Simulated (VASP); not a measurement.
# CaSb₂: density of states

CaSb₂, monoclinic, space group P2₁/m (No. 11), a = 4.743 Å, b = 4.266 Å, c = 9.007 Å and β = 104.3°. Computed with r²SCAN in VASP (7 × 8 × 4 k-points). Zero is the Fermi level.

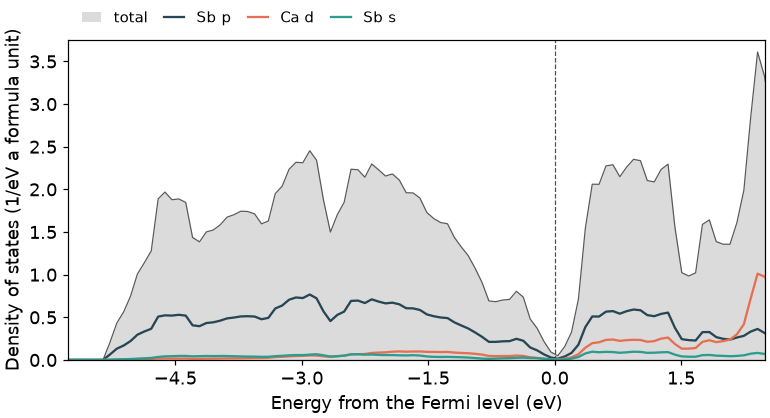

The density of states at the Fermi level is 0.054 per eV and formula unit. The Fermi level lies in a dip, since the 2 eV below it average 1.2. By $\gamma = \pi^2 k_B^2 N(E_F)/3$ this means an electronic heat capacity of 0.13 mJ/(mol K²) times the temperature, before electron–phonon coupling raises it. From about −5.3 eV up to zero the filled states follow one another without a break and hold 8 electrons a formula unit. The run's other 12 electrons a formula unit lie deeper. What lies between the atoms' spheres is in the total alone. The run leaves out spin–orbit coupling, which for Sb splits and shifts bands noticeably.

Measured cost: 5 min on 4 MPI ranks of AMD EPYC 7R43 (Zen 3), shared host (VASP, SCF and DOS, r2SCAN, CaSb2, 6 atoms, k-mesh 7×8×4, cutoff 400 eV).
